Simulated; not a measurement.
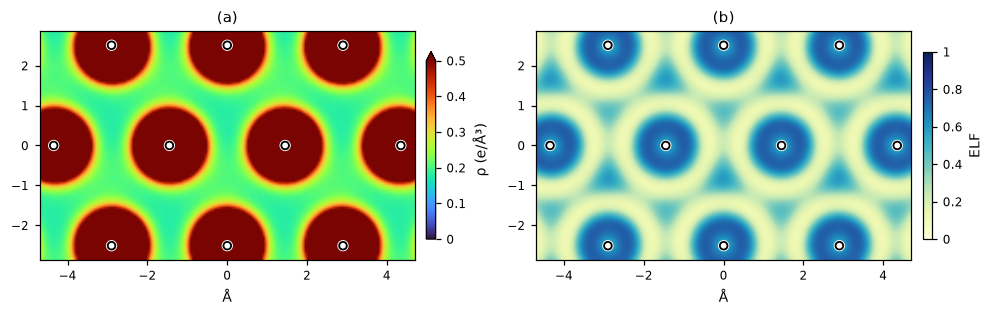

The picture shows: Ti. (a) valence pseudo-density; (b) ELF on the (001) plane of the conventional cell. Circles mark the nuclei in the plane (Ti).

Space group P-1; a point of a scan over the structure, not its minimum; not relaxed (largest force 0.3 eV/Å); computed without spin polarisation; PAW files of the earlier set (soft_1).

Method: DFT PBEsol, scalar-relativistic, plane waves, PAW.

Input

```
crystal:
  lattice:
    - [-1.4500939102, -2.5116363282, 0.0]
    - [1.4500939102, -2.5116363282, 0.0]
    - [0.3222430912, -2.7907070313, 13.7724327553]
  atoms:
    - { symbol: Ti, position: [0.2592518519, 0.0555444444, 0.9166833333] }
    - { symbol: Ti, position: [0.5555481481, 0.4999888889, 0.2500166667] }
    - { symbol: Ti, position: [0.4074, 0.2777666667, 0.58335] }
    - { symbol: Ti, position: [0.2962888889, 0.2777666667, 0.08335] }
    - { symbol: Ti, position: [0.1481407407, 0.0555444444, 0.4166833333] }
    - { symbol: Ti, position: [-7.4074e-06, -0.1666777778, 0.7500166667] }
basis:
  ecutwfc: 520.0
kpoints:
  mp_grid: { grid: [17, 17, 4] }
hamiltonian:
  xc: pbesol
  pseudopotentials: { kind: paw, paw: { folder: soft_1 } }
scf:
  occupations: { method: gaussian, width: 0.15 }
output:
  forces: true
  stress: true
  eigenvalues: true
  write_density: true
  write_potential: true
  elf: true
  volumetric_format: npy
```

Launched as:

```sh
dft run input.yaml --threads 4 --pin off --max-ram 8192MiB --backend cpu --events-out ev --progress --plain --runs-dir out
```

Below, planes, directions and counts refer to the conventional cell (a = 2.90 Å, b = 2.90 Å, c = 13.82 Å, α = 86.66°, β = 85.32°, γ = 60.00°).

Read the bonding off the picture.

The plane passes through Ti nuclei.
Ti–Ti (2.90 Å): ρ at the midpoint is about 0.2 e/Å³; the ELF is about 0.25 at the midpoint; no shared electron pair shows on this line.
Between the atoms the lowest density in this plane is 0.18 e/Å³.
The features right at Ti lie inside the PAW spheres, where the map follows smoothed inner orbitals and isn't to be read closely.

Metal or insulator at this level of theory?

It is metallic or semimetallic at this level of theory: no gap opens.

The PBEsol single point behind this (6 atoms in its input) took 55 s (wall time) on 4 threads of Arm Neoverse V2, with a peak memory of 2.2 GiB. The host was shared, and the program was a development build.
